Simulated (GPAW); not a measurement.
# Energy loss in LiF at growing momentum

Griceite (LiF) in the cubic space group Fm3̄m, with a = 4.028 Å. GPAW computed the loss function with PBE in the random-phase approximation, with local fields, on 15 × 15 × 15 k-points and with Lorentzian lines of 0.30 eV full width. Each curve belongs to one momentum that the fast electron hands over, and is widened by a Gaussian of 0.8 eV, much as a spectrometer would do.

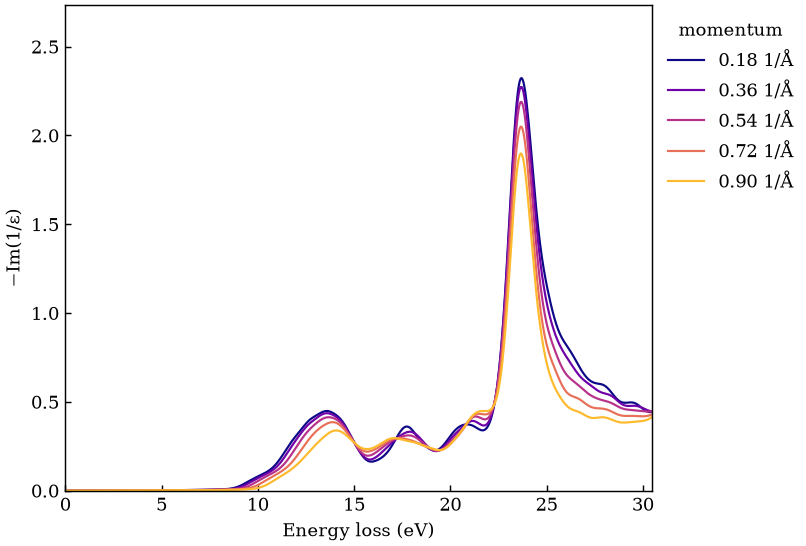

| momentum (1/Å) | highest point (eV) | its height |
| --- | --- | --- |
| 0.18 | 23.7 | 2.32 |
| 0.36 | 23.7 | 2.27 |
| 0.54 | 23.7 | 2.19 |
| 0.72 | 23.7 | 2.05 |
| 0.90 | 23.7 | 1.90 |

The highest point hardly moves, staying within 0.1 eV, while its height goes from 2.32 to 1.90. A lower peak shifts from 13.6 to 14.1 eV. The momentum points along a body diagonal of the cube.

The run also holds a curve at 1.08 1/Å, not shown here. Small ripples in the curves can come from the mesh. PBE's too small a gap and the missing excitons shift and reshape the losses near the onset.

Wall times in the study that this comes from, which may hold more runs than are used here (GPAW, PBE, LiF, 2 atoms, cutoff 500 eV), all on 1 thread of Intel Xeon Platinum 8375C at 2.90GHz (Ice Lake), shared host:

| run | k-mesh | local-field cutoff | wall time |
| --- | --- | --- | --- |
| SCF | 10×10×10 | – | 3.9 s |
| states at fixed density | 15×15×15 | – | 11 s |
| loss spectrum | 15×15×15 | 50 eV | 21 s |

Each time is that of one step. Some steps read the files of earlier runs, which need not all be listed here.
